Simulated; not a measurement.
# The hydrogen interstitial H_i (antibonding, by C) in SiC (F-43m) at charge −1

Wanted: the geometry of H_i (antibonding, by C) at charge −1 in SiC (F-43m), and the states that it brings. We take a cell of 54 host atoms with 1 H put in.

Calculated with an electronic-structure code; plane-wave PAW DFT, r2SCAN; relaxation and single points of a defect supercell at fixed charge in a uniform background.

## Step 1: Set-up

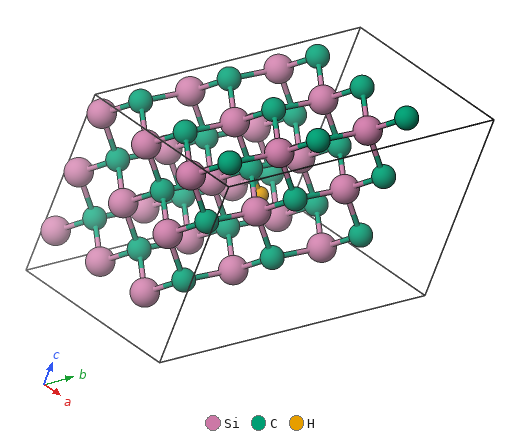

The starting structure, seen slightly off an axis (silicon pink, carbon teal, hydrogen orange).

The cell holds 55 atoms: 27 Si, 27 C and 1 H. Its edges and angles: a = 9.242 Å, b = 9.242 Å, c = 9.242 Å, α = 60.0°, β = 60.0°, γ = 60.0°. It derives from SiC (space group F-43m). Nearest the centre at fractional (0.465, 0.465, 0.271): H55 at 0.00 Å, C28 at 1.10 Å, Si33 at 1.84 Å, Si45 at 1.84 Å, Si27 at 1.84 Å, C44 at 2.27 Å, C32 at 2.27 Å, C26 at 2.27 Å. The cell carries charge −1.

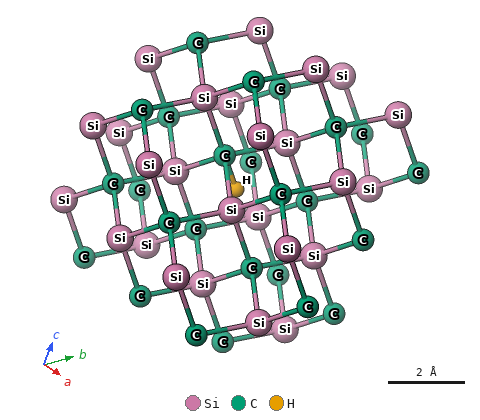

The atoms within 5 Å of the centre.

Coordinates:

```xyz
55
Lattice="0.0000 6.5349 6.5349 6.5349 0.0000 6.5349 6.5349 6.5349 0.0000" Properties=species:S:1:pos:R:3 pbc="T T T"
Si    0.0000    0.0000    0.0000
C     1.0891    1.0891    1.0891
Si    2.1783    2.1783    0.0000
C     3.2674    3.2674    1.0891
Si    4.3566    4.3566    0.0000
C     5.4457    5.4457    1.0891
Si    2.1783    0.0000    2.1783
C     3.2674    1.0891    3.2674
Si    4.3566    2.1783    2.1783
C     5.4457    3.2674    3.2674
Si    6.5349    4.3566    2.1783
C     7.6240    5.4457    3.2674
Si    4.3566    0.0000    4.3566
C     5.4457    1.0891    5.4457
Si    6.5349    2.1783    4.3566
C     7.6240    3.2674    5.4457
Si    8.7132    4.3566    4.3566
C     9.8023    5.4457    5.4457
Si    0.0000    2.1783    2.1783
C     1.0891    3.2674    3.2674
Si    2.1783    4.3566    2.1783
C     3.2674    5.4457    3.2674
Si    4.3566    6.5349    2.1783
C     5.4457    7.6240    3.2674
Si    2.1783    2.1783    4.3566
C     3.2674    3.2674    5.4457
Si    4.3566    4.3566    4.3566
C     5.4457    5.4457    5.4457
Si    6.5349    6.5349    4.3566
C     7.6240    7.6240    5.4457
Si    4.3566    2.1783    6.5349
C     5.4457    3.2674    7.6240
Si    6.5349    4.3566    6.5349
C     7.6240    5.4457    7.6240
Si    8.7132    6.5349    6.5349
C     9.8023    7.6240    7.6240
Si    0.0000    4.3566    4.3566
C     1.0891    5.4457    5.4457
Si    2.1783    6.5349    4.3566
C     3.2674    7.6240    5.4457
Si    4.3566    8.7132    4.3566
C     5.4457    9.8023    5.4457
Si    2.1783    4.3566    6.5349
C     3.2674    5.4457    7.6240
Si    4.3566    6.5349    6.5349
C     5.4457    7.6240    7.6240
Si    6.5349    8.7132    6.5349
C     7.6240    9.8023    7.6240
Si    4.3566    4.3566    8.7132
C     5.4457    5.4457    9.8023
Si    6.5349    6.5349    8.7132
C     7.6240    7.6240    9.8023
Si    8.7132    8.7132    8.7132
C     9.8023    9.8023    9.8023
H     4.8107    4.8107    6.0808
```

The host's dielectric constants go in as inputs: 7.06 for the electrons alone, 10.43 with the ions, computed on the host (DFPT, PBEsol, on the r2SCAN cell), and a cell off the functional's own equilibrium shifts the ionic part.

The cell's shortest repeat is 9.2 Å.

## Step 2: Relaxing the atoms, r2SCAN

Random displacements of about 0.05 Å break the site symmetry at the start, so that the relaxation can reach a distorted minimum if there is one. Forces are taken on a 2×2×2 shifted mesh. The cell holds 1 electron more than the neutral one, with a uniform background that keeps it neutral on the whole.

qm1.relax/input.yaml

```yaml
crystal:
  lattice:
    - [0.0, 2.17829624, 2.17829624]
    - [2.17829624, 0.0, 2.17829624]
    - [2.17829624, 2.17829624, 0.0]
  atoms:
    - { symbol: Si, position: [0.0, 0.0, 0.0] }
    - { symbol: C, position: [0.25, 0.25, 0.25] }
  supercell: [3, 3, 3]
  defects:
    - { interstitial: { symbol: H, position: [0.465256, 0.465256, 0.2709] } }
total_charge: -1
basis:
  ecutwfc: 500
  xc_grid: 2
hamiltonian:
  xc: r2scan
  pseudopotentials: { kind: paw, paw: { folder: soft_1 } }
kpoints:
  mp_grid: { grid: [2, 2, 2], shift: [0.5, 0.5, 0.5] }
scf:
  occupations: { method: fixed }
  max_iter: 60
output:
  forces: true
  charged_corrections: { epsilon: 7.06, static_epsilon: 10.43 }
relax:
  f_tol: 0.02
  max_steps: 80
  random_displacement: { amplitude: 0.05, seed: 9820 }
checkpoint:
  write: "../qm1.relax.run"
  compress: false
  write_wavefunctions: true
  write_every: 100000
```

Started as:

```sh
dft run input.yaml --threads 4 --pin off --max-ram 7536MiB --backend cpu --events-out ev --progress --plain --runs-dir out
```

Numbers of over 12 decimals in the logs are rounded to 6 here.

Log:

```text
[... repeated set-up lines and file paths are left out, and long positions are rounded to six places ...]
Engine: dft, aarch64-unknown-linux-gnu
Pseudopotentials: kind: paw
Pseudopotential: Si, paw, valence charge 4, recommended cutoff 500 eV (meta_gga), soft_1/Si.paw
Pseudopotential: C, paw, valence charge 4, recommended cutoff 500 eV (meta_gga), soft_1/C.paw
Pseudopotential: H, paw, valence charge 1, recommended cutoff 500 eV (meta_gga), soft_1/H.paw
Functional definition: r2SCAN
  parameter k0 = 0.174
  parameter k1 = 0.065
  parameter a1 = 4.9479
  exchange = r2scan_x(k0 = k0, k1 = k1, a1 = a1)
  correlation = r2scan_c
Crystal: 55 atoms, lattice volume = 558.142 Å³
Basis set: ecut = 500 eV, 14163 PW (Γ), exchange–correlation on 144×144×144 points (8 copies of the dense FFT grid, shifted against one another)
Bands: 164, of which v1, the nominal top of the filled ones, is band 109 counted from 1 (108 counted from 0)
Symmetry: 1 space group operations
k-points: 4 of 8 (time reversal used)
Non-local potential: Si, projectors of the file, l = 0: 2, l = 1: 2, l = 2: 1
Non-local potential: C, projectors of the file, l = 0: 2, l = 1: 2, l = 2: 1
Non-local potential: H, projectors of the file, l = 0: 2, l = 1: 1
PAW form: soft (Blöchl's): semilocal exchange-correlation on the pseudo side does not see the compensation charge
PAW frozen core: Si, regenerated for the run's functional (the file was generated under x = pbe(κ = 0.804, μ = 0.219515), c = pbe(β = 0.066725))
PAW frozen core: C, regenerated for the run's functional (the file was generated under x = pbe(κ = 0.804, μ = 0.219515), c = pbe(β = 0.066725))
PAW one-centre angular grid: Si, 302 points (default); XC on 160 Gauss nodes
PAW one-centre angular grid: C, 302 points (default); XC on 219 of its mesh's 2255 points in the sphere
PAW one-centre angular grid: H, 302 points (default); XC on 160 Gauss nodes
Initial density: superposition of atomic densities (chi_scale 0.1, normalization cell, long waves kept (reshape's long-wave potential 0.01 eV rms))
Initial wavefunctions: pseudopotential atomic-orbital guess
Functional: x = r2scan, c = r2scan; τ floored in thin density (d = 2e-4 eV/Å³)
SCF iter   1: F=—  HF=-24092.551531 eV  |F-HF|=—  |Δ(HF+E_count)|=         —  Δρ=1.30e-1  dr2=1.16e2  dr2_τ=1.37e1  ethr=3.10e-3  ⟨swp⟩=5.0  Hψ=2305  notcnv=0  defer=200
preconditioner: auto → Resta (q_TF=auto, 2.333 Å⁻¹)  ε∞=3.9  [insulator: Δε(μ)=0.032 eV  Ē_g=13.646 eV  n_scr=112 (ndim 8)  ℏωp=23.2 eV  f_vac=0.000  ε∞_Penn≈3.9]
SCF iter   2: F=—  HF=-24064.013788 eV  |F-HF|=—  |Δ(HF+E_count)|=    2.85e1  Δρ=4.85e-2  dr2=1.22e1  dr2_τ=1.29e0  ethr=3.10e-3  ⟨swp⟩=4.0  Hψ=1493  notcnv=0  defer=204
SCF iter   3: F=—  HF=-24064.520053 eV  |F-HF|=—  |Δ(HF+E_count)|=   5.06e-1  Δρ=1.83e-2  dr2=1.19e0  dr2_τ=4.08e-2  ethr=3.10e-3  ⟨swp⟩=2.0  Hψ=1026  notcnv=0  defer=210
SCF iter   4: F=—  HF=-24064.768734 eV  |F-HF|=—  |Δ(HF+E_count)|=   2.49e-1  Δρ=1.54e-3  dr2=8.44e-3  dr2_τ=1.23e-3  ethr=5.46e-4  ⟨swp⟩=3.0  Hψ=907  notcnv=0  defer=212
SCF iter   5: F=—  HF=-24064.770637 eV  |F-HF|=—  |Δ(HF+E_count)|=   1.90e-3  Δρ=3.79e-4  dr2=8.09e-4  dr2_τ=8.28e-5  ethr=3.87e-6  ⟨swp⟩=2.0  Hψ=992  notcnv=0  defer=212
SCF iter   6: F=—  HF=-24064.770817 eV  |F-HF|=—  |Δ(HF+E_count)|=   1.80e-4  Δρ=1.08e-4  dr2=7.26e-5  dr2_τ=8.95e-6  ethr=3.71e-7  ⟨swp⟩=2.0  Hψ=899  notcnv=0  defer=212
SCF iter   7: F=-24064.770820 eV  HF=-24064.770820 eV  |F-HF|=4.08e-7  |Δ(HF+E_count)|=   2.82e-6  Δρ=2.75e-5  dr2=3.51e-6  dr2_τ=2.51e-7  ethr=4.59e-9  ⟨swp⟩=5.0  Hψ=2275  notcnv=0
SCF 1 converged in 7 iterations: F = -24064.770820 eV  dr2 = 3.51e-6
  greatest PAW one-centre occupation: 0.675 electrons in one spin orbital (limit 2), on the C atom at site 27 (counted from 0), in its partial waves of l = 0
relax step   1: F+E_penalty+E_count = -24064.77082040 eV  Δ(F+E_penalty+E_count) = +0.000e0 eV  max|allowed force component| = 3.496e0 eV/Å  Δτ_max = 0.0000 Å  (7 SCF iters, dr2 threshold 1.00e-5 eV, accepted)
[... the SCF cycles and remarks between the steps are left out from here to the last step ...]
relax step   2: F+E_penalty+E_count = -24066.47636191 eV  Δ(F+E_penalty+E_count) = -1.706e0 eV  max|allowed force component| = 1.624e0 eV/Å  Δτ_max = 0.0876 Å  (6 SCF iters, dr2 threshold 1.00e-4 eV, accepted)
relax step   3: F+E_penalty+E_count = -24066.80044281 eV  Δ(F+E_penalty+E_count) = -3.241e-1 eV  max|allowed force component| = 2.288e0 eV/Å  Δτ_max = 0.1335 Å  (5 SCF iters, dr2 threshold 1.00e-4 eV, accepted)
relax step   4: F+E_penalty+E_count = -24067.02090596 eV  Δ(F+E_penalty+E_count) = -2.205e-1 eV  max|allowed force component| = 2.522e-1 eV/Å  Δτ_max = 0.1088 Å  (5 SCF iters, dr2 threshold 1.00e-4 eV, accepted)
relax step   5: F+E_penalty+E_count = -24067.02977376 eV  Δ(F+E_penalty+E_count) = -8.868e-3 eV  max|allowed force component| = 2.885e-1 eV/Å  Δτ_max = 0.0498 Å  (4 SCF iters, dr2 threshold 3.97e-6 eV, accepted)
relax step   6: F+E_penalty+E_count = -24067.04489398 eV  Δ(F+E_penalty+E_count) = -1.512e-2 eV  max|allowed force component| = 3.391e-1 eV/Å  Δτ_max = 0.1976 Å  (5 SCF iters, dr2 threshold 5.20e-6 eV, accepted)
relax step   7: F+E_penalty+E_count = -24067.06121023 eV  Δ(F+E_penalty+E_count) = -1.632e-2 eV  max|allowed force component| = 2.525e-1 eV/Å  Δτ_max = 0.0173 Å  (3 SCF iters, dr2 threshold 1.00e-4 eV, accepted)
relax step   8: F+E_penalty+E_count = -24067.10023711 eV  Δ(F+E_penalty+E_count) = -3.903e-2 eV  max|allowed force component| = 3.001e-1 eV/Å  Δτ_max = 0.1960 Å  (4 SCF iters, dr2 threshold 3.53e-5 eV, accepted)
relax step   9: F+E_penalty+E_count = -24067.12896124 eV  Δ(F+E_penalty+E_count) = -2.872e-2 eV  max|allowed force component| = 3.367e-1 eV/Å  Δτ_max = 0.1953 Å  (4 SCF iters, dr2 threshold 4.99e-5 eV, accepted)
relax step  10: F+E_penalty+E_count = -24067.15648212 eV  Δ(F+E_penalty+E_count) = -2.752e-2 eV  max|allowed force component| = 1.172e-1 eV/Å  Δτ_max = 0.1141 Å  (4 SCF iters, dr2 threshold 1.00e-4 eV, accepted)
relax step  11: F+E_penalty+E_count = -24067.16632302 eV  Δ(F+E_penalty+E_count) = -9.841e-3 eV  max|allowed force component| = 1.133e-1 eV/Å  Δτ_max = 0.1029 Å  (6 SCF iters, dr2 threshold 1.66e-6 eV, accepted)
relax step  12: F+E_penalty+E_count = -24067.17780532 eV  Δ(F+E_penalty+E_count) = -1.148e-2 eV  max|allowed force component| = 2.976e-1 eV/Å  Δτ_max = 0.1483 Å  (6 SCF iters, dr2 threshold 1.56e-6 eV, accepted)
relax step  13: F+E_penalty+E_count = -24067.26678205 eV  Δ(F+E_penalty+E_count) = -8.898e-2 eV  max|allowed force component| = 1.082e0 eV/Å  Δτ_max = 0.1950 Å  (5 SCF iters, dr2 threshold 8.29e-5 eV, accepted)
relax step  14: F+E_penalty+E_count = -24067.62488894 eV  Δ(F+E_penalty+E_count) = -3.581e-1 eV  max|allowed force component| = 2.035e0 eV/Å  Δτ_max = 0.1903 Å  (5 SCF iters, dr2 threshold 1.00e-4 eV, accepted)
relax step  15: F+E_penalty+E_count = -24068.12684371 eV  Δ(F+E_penalty+E_count) = -5.020e-1 eV  max|allowed force component| = 1.898e0 eV/Å  Δτ_max = 0.2000 Å  (5 SCF iters, dr2 threshold 1.00e-4 eV, accepted)
relax step  16: F+E_penalty+E_count = -24068.66321356 eV  Δ(F+E_penalty+E_count) = -5.364e-1 eV  max|allowed force component| = 1.309e0 eV/Å  Δτ_max = 0.1952 Å  (5 SCF iters, dr2 threshold 1.00e-4 eV, accepted)
relax step  17: F+E_penalty+E_count = -24068.93648815 eV  Δ(F+E_penalty+E_count) = -2.733e-1 eV  max|allowed force component| = 3.464e-1 eV/Å  Δτ_max = 0.1979 Å  (5 SCF iters, dr2 threshold 1.00e-4 eV, accepted)
relax step  18: F+E_penalty+E_count = -24068.97243611 eV  Δ(F+E_penalty+E_count) = -3.595e-2 eV  max|allowed force component| = 1.425e-2 eV/Å  Δτ_max = 0.0346 Å  (5 SCF iters, dr2 threshold 8.41e-6 eV, accepted)
iter 1 solved again at ethr=3.35e-10 eV; its pass at ethr=3.10e-3 eV (dr2=7.31e-7 eV) is discarded
SCF iter   1: F=—  HF=-24068.972436 eV  |F-HF|=—  |Δ(HF+E_count)|=         —  Δρ=1.10e-5  dr2=7.28e-7  dr2_τ=1.17e-7  ethr=3.35e-10  ⟨swp⟩=1.0  Hψ=1544  notcnv=0  defer=207
SCF iter   2: F=—  HF=-24068.972436 eV  |F-HF|=—  |Δ(HF+E_count)|=   1.18e-8  Δρ=5.04e-6  dr2=1.20e-7  dr2_τ=7.75e-9  ethr=3.34e-10  ⟨swp⟩=2.0  Hψ=815  notcnv=0  defer=207
SCF iter   3: F=-24068.972436 eV  HF=-24068.972436 eV  |F-HF|=1.68e-8  |Δ(HF+E_count)|=   8.16e-8  Δρ=2.03e-6  dr2=1.67e-8  dr2_τ=8.02e-10  ethr=4.59e-11  ⟨swp⟩=4.0  Hψ=1888  notcnv=0
SCF 19 converged in 3 iterations: F = -24068.972436 eV  dr2 = 1.67e-8
relax step  19: F+E_penalty+E_count = -24068.97243640 eV  Δ(F+E_penalty+E_count) = -2.881e-7 eV  max|allowed force component| = 1.427e-2 eV/Å  Δτ_max = 0.0000 Å  (3 SCF iters, accepted)
NSCF: frozen V_eff on 4 k-points
the band table was solved once a step of the walk had ended and its energy, with any forces and stress, was formed, with the checks that follow a solve (3825 applications of the Hamiltonian). They found nothing against the state; [...]
iter 1 solved again at ethr=7.68e-12 eV; its pass at ethr=3.10e-3 eV (dr2=1.67e-8 eV) is discarded
SCF iter   1: F=—  HF=-24068.972436 eV  |F-HF|=—  |Δ(HF+E_count)|=         —  Δρ=2.03e-6  dr2=1.67e-8  dr2_τ=8.01e-10  ethr=7.68e-12  ⟨swp⟩=1.0  Hψ=1828  notcnv=0
SCF iter   2: F=-24068.972436 eV  HF=-24068.972436 eV  |F-HF|=7.00e-9  |Δ(HF+E_count)|=   1.17e-8  Δρ=1.32e-6  dr2=6.97e-9  dr2_τ=1.32e-10  ethr=7.67e-12  ⟨swp⟩=3.0  Hψ=1436  notcnv=0
SCF 20 converged in 2 iterations: F = -24068.972436 eV  dr2 = 6.97e-9
NSCF: frozen V_eff on 4 k-points
the band table was solved once a step of the walk had ended and its energy, with any forces and stress, was formed, with the checks that follow a solve (2444 applications of the Hamiltonian). They found nothing against the state; [...]
SCF converged after 2 iterations
Free energy (F): -24068.972436 eV
Harris-Foulkes:  -24068.972436 eV  (|F-HF|=7.00e-9)
Internal energy: -24068.972436 eV  (E = F + TS)
E sigma→0 (E₀):  -24068.972436 eV
Fermi energy:    9.721583 eV
--- Per-component energies (eV) ---
  E_band       = 704.910883
  E_kinetic    = 3650.924399
  E_local      = -2560.037195  (includes V_loc(G=0)·N_el)
  E_nonlocal   = 1191.067390
  E_hartree    = 870.921784
  E_xc         = -2761.582561
  E_vxc        = -3213.345041  (∫ρ·V_xc dr)
  E_paw        = -16739.597383  (= ΣΔE_a)
  E_vpaw       = -255.272101  (= ΣTr[D̂ρ^β])
  E_aug_tail   = 0.000282  (compensation charges beyond the density's cutoff)
  E_vtau       = 149.729625  (kinetic-family band-sum trace: ∫τ·v_τ [+ j·A + Jᵃ·Aᵃ] dr)
  E_ewald      = -7717.936564
  E_core_change = -2.732589  (= ΣΔE_core)
  E_smearing   = -0.000000  (= −TS)
  E_closure    = 0.000000  (closes the sum)
  E_deformation_potential = -18.133696  (in the stress; not in F)
  Σ components = -24068.972436   (vs F -24068.972436, Δ=0.00e0)
--- Forces (eV/Å), atoms counted from 1 ---
  atom   1  Si    -0.00736805    -0.00501491     0.00209299
  atom   2  C      0.00412281     0.00235233    -0.00193498
  [... 23 atoms left out ...]
  atom  26  C      0.00310564     0.00385344     0.00826045
  atom  27  Si    -0.00107453     0.00047622    -0.00872946
  atom  28  C      0.01422331     0.01001534     0.00294168
  [... 2 atoms left out ...]
  atom  31  Si     0.00637208    -0.00495435     0.00116123
  atom  32  C      0.01157308    -0.00268014     0.01123739
  atom  33  Si    -0.00880427     0.00846008     0.00807736
  [... 10 atoms left out ...]
  atom  44  C      0.00233446     0.00965112     0.00947344
  atom  45  Si     0.00683015    -0.00639122     0.00538097
  [... 3 atoms left out ...]
  atom  49  Si     0.00675506     0.00600728    -0.00070843
  [... 5 atoms left out ...]
  atom  55  H     -0.00765887    -0.00302921    -0.00280642
  max |Σ_I F_I| component: 1.39e-2 eV/Å
--- Charged-cell corrections in eV (Makov–Payne, q = -1.000 e, ε = 10.430) ---
  F (periodic)     = -24068.972436  (uncorrected; the corrections below are reported, never added to it)
  E_corr1          = +0.242156  (monopole, q²α_M/2εL)
  F Makov-Payne    = -24068.730280  (F + E_corr1; no measured alignment; for a localised charge, not one spread in a band: unchecked)
  no potential alignment in this run, which stands beside a crystal: run the host's input off dft write-host-input, and read the two finished runs by dft place-levels (neither reads a slab, a wire or a sheet, whose cell leaves a vacuum)
--- Band table (eV) ---
  k-point 0: bands = ["-6.7189", "-5.6261", "-4.9779", "-4.9009", [... 156 left out ...] "18.3221", "18.3223", "18.3478", "18.3651"]
  k-point 1: bands = ["-6.3490", "-5.9817", "-5.6092", "-5.2773", [... 156 left out ...] "18.0069", "18.0272", "18.2155", "18.2861"]
  [... further k-points left out ...]
--- Relaxed structure (19 steps of the walk, 19 accepted, 0 SCFs on fresh bases) ---
  F+E_penalty+E_count = -24068.97243640 eV   max|allowed force component| = 1.427e-2 eV/Å
  atoms:
    - { symbol: Si, position: [-0.001386, -0.003238, 0.001121] }
    - { symbol: C, position: [0.082246, 0.080372, 0.083960] }
    [... 23 atoms left out ...]
    - { symbol: C, position: [0.415500, 0.413633, 0.083969] }
    - { symbol: Si, position: [0.331606, 0.329730, 0.334779] }
    - { symbol: C, position: [0.411688, 0.409783, 0.421010] }
    [... 2 atoms left out ...]
    - { symbol: Si, position: [0.331603, 0.664458, -2.2823788382586585e-6] }
    - { symbol: C, position: [0.411677, 0.750665, 0.080128] }
    - { symbol: Si, position: [0.341042, 0.660599, 0.330926] }
    [... 10 atoms left out ...]
    - { symbol: C, position: [0.752571, 0.409796, 0.080097] }
    - { symbol: Si, position: [0.662477, 0.339232, 0.330887] }
    [... 3 atoms left out ...]
    - { symbol: Si, position: [0.662444, 0.660560, 0.009535] }
    [... 5 atoms left out ...]
    - { symbol: H, position: [0.582067, 0.580268, 0.250642] }
```

Elapsed: 4.7 min, on 4 threads of Arm Neoverse V2, shared host; peak memory 2.7 GiB; 18 min of CPU time.

The steps of the relaxation:

| step | energy less that of the first step (eV) | largest force component (eV/Å) |
| --- | --- | --- |
| 1 | 0.0000 | 3.4956 |
| 2 | -1.7055 | 1.6236 |
| 3 | -2.0296 | 2.2885 |
| 4 | -2.2501 | 0.2522 |
| 5 | -2.2590 | 0.2885 |
| 6 | -2.2741 | 0.3391 |
| 7 | -2.2904 | 0.2525 |
| 8 | -2.3294 | 0.3001 |
| 9 | -2.3581 | 0.3367 |
| 10 | -2.3857 | 0.1172 |
| 11 | -2.3955 | 0.1133 |
| 12 | -2.4070 | 0.2976 |
| 13 | -2.4960 | 1.0821 |
| 14 | -2.8541 | 2.0350 |
| 15 | -3.3560 | 1.8976 |
| 16 | -3.8924 | 1.3086 |
| 17 | -4.1657 | 0.3464 |
| 18 | -4.2016 | 0.0143 |
| 19 | -4.2016 | 0.0143 |

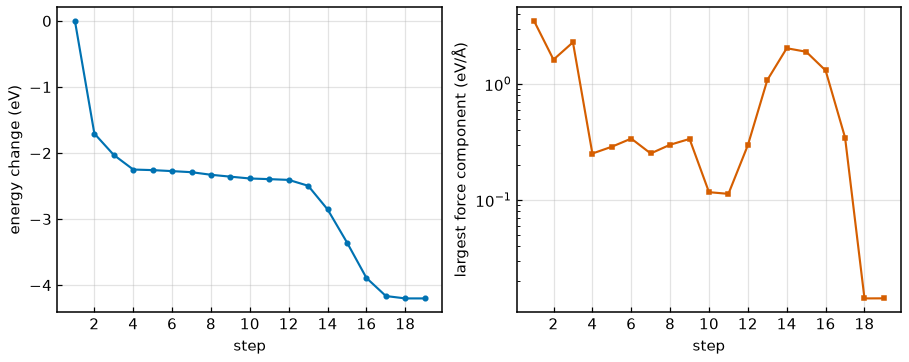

Energy and largest force along the relaxation.

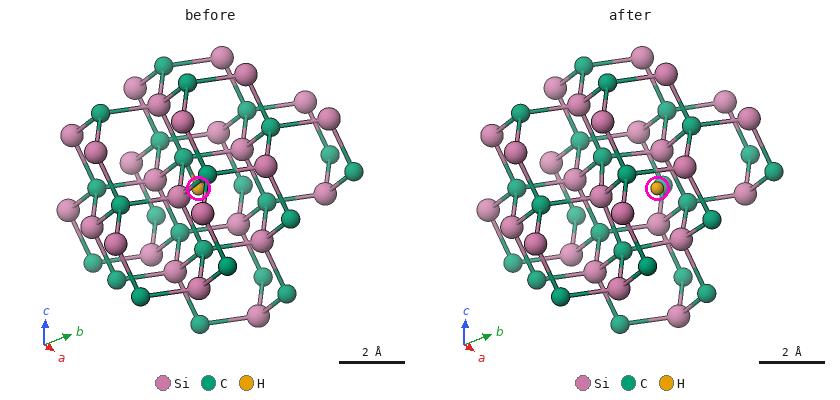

Before and after: the atoms that start within 5 Å of the centre. H55, which moves most, is ringed if it is among them.

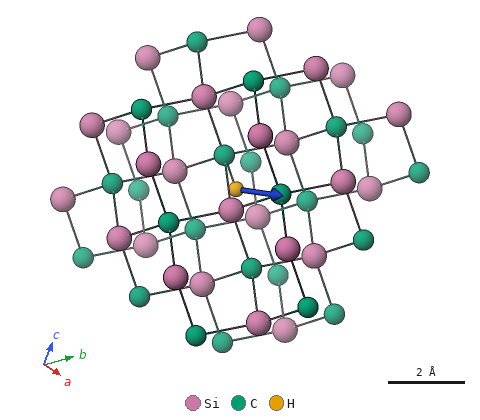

Displacements in the relaxation from the typed sites near the centre, scaled, the mean shift taken out; the longest in the cell stands for 1.75 Å.

The atoms that moved most (Å, from the sites as typed, ahead of the random displacement, the mean shift of all atoms taken out):

| atom | dx | dy | dz | length |
| --- | --- | --- | --- | --- |
| H55 | 0.624 | 0.624 | 1.515 | 1.753 |
| Si51 | -0.051 | -0.051 | -0.068 | 0.099 |
| C28 | -0.012 | -0.011 | -0.078 | 0.079 |
| Si49 | 0.027 | 0.028 | -0.068 | 0.078 |
| C44 | -0.061 | -0.012 | -0.028 | 0.068 |
| C32 | -0.012 | -0.061 | -0.028 | 0.068 |
| Si45 | 0.028 | -0.051 | 0.011 | 0.059 |
| Si33 | -0.050 | 0.027 | 0.011 | 0.058 |

The largest force component ends at 0.0143 eV/Å, within the tolerance of 0.02 eV/Å. The energy fell by 4.20 eV, counted from the randomly displaced start.

Neighbours of H55 at the end:

| atom | distance (Å) |
| --- | --- |
| Si51 | 1.817 |
| Si33 | 1.819 |
| Si45 | 1.819 |
| Si49 | 1.819 |
| C34 | 2.227 |
| C28 | 2.228 |
| C50 | 2.228 |
| C32 | 2.228 |
| C46 | 2.228 |
| C44 | 2.229 |

(Continued in part 2 of 2.)

[Logs are printed without paths, hosts, clocks, repeated set-up lines and the standing remarks that a program may print on its own settings, such as how far it seeks lower states.]

[Hosts, paths, dates, database ids (printed as entryN), source tags and the programs' standing remarks are cut or masked in the printed files.]

[A defect's name tells the site on which it was built; relaxed atoms can leave that site.]

[For some hosts the program warned that the k-mesh of the response run may be too coarse for force constants and the static dielectric constant; such warnings are not shown here.]
